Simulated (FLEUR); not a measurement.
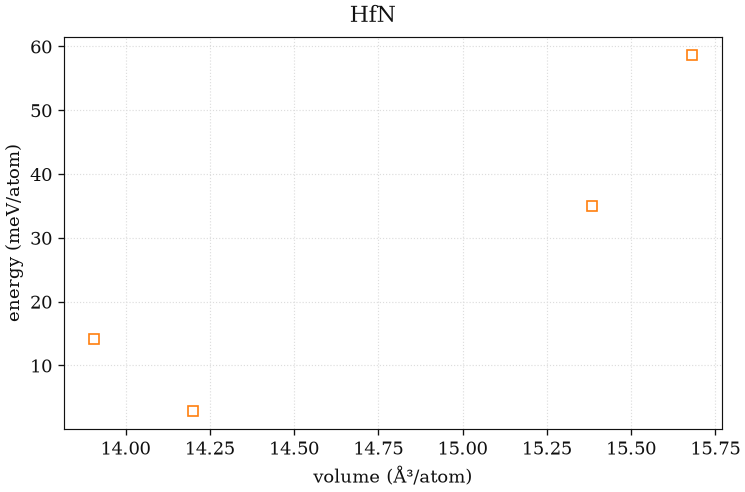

The picture above shows the energy against volume for HfN, space group F-43m (No. 216).

Starting cell:
```
Hf N
1.0
     0.00000    2.45482    2.45482
     2.45482    0.00000    2.45482
     2.45482    2.45482    0.00000
Hf N
1 1
Cartesian
  0.0000 0.0000 0.0000
  1.2274 1.2274 1.2274
```

Calculation (FLEUR MaX-R8.1 (later development tree)): all-electron LAPW DFT, no spin polarisation; energies at scaled volumes of the given cell, shape and fractions fixed, counted from the fit's minimum, third-order Birch-Murnaghan fit. Level: SCAN.

| setting | value |
| --- | --- |
| k mesh | 9×9×9 |
| occupations | Fermi–Dirac |
| smearing width | 0.05 eV |
| potentials | all electron |
| program settings | basis FLAPW, kmax 5.22 1/bohr |

The point at volume 14.79 Å³/atom is left out of the plot. What does the calculation give there?

```tsv
volume (Å³/atom)	energy (meV/atom)
14.79	5.03
```
